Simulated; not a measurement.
# How much light SiO₂ reflects

SiO₂, trigonal, space group P3₂21 (No. 154), a = 4.916 Å and c = 5.408 Å. The program computed the response with r²SCAN, from independent transitions between the bands, on a mesh of 6 × 6 × 4 k-points, with Gaussian lines of 0.25 eV full width. The curve follows from the dielectric function for the field across the optic axis.

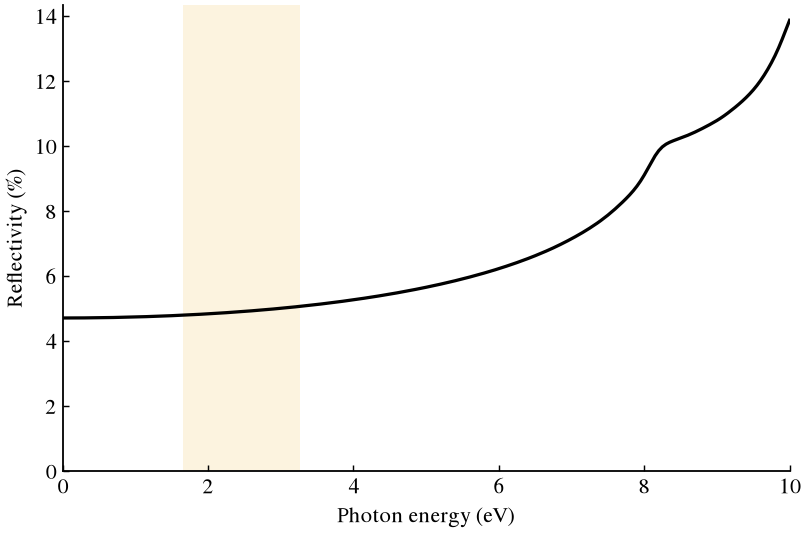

At normal incidence a surface in air reflects 4.8 % of light of 2.0 eV. Visible light is shaded. All of it lies below the calculated gap, so a perfect crystal would be colourless at this level.

Weak waves in the curves can still stem from the k-mesh. Excitons, which would raise the index near the gap, are left out. Local fields are left out too. The smallest gap of all, 6.65 eV on the mesh, is indirect; the weak absorption that sets in there needs phonons and is missing here. Since r²SCAN tends to underestimate gaps, a measured index is probably lower.

Run time: 46 s on 4 threads of Intel Xeon Platinum 8488C (Sapphire Rapids), shared host (SCF and optical response, r2SCAN, SiO2, 9 atoms, k-mesh 5×5×4, cutoff 500 eV, dense mesh 6×6×4).
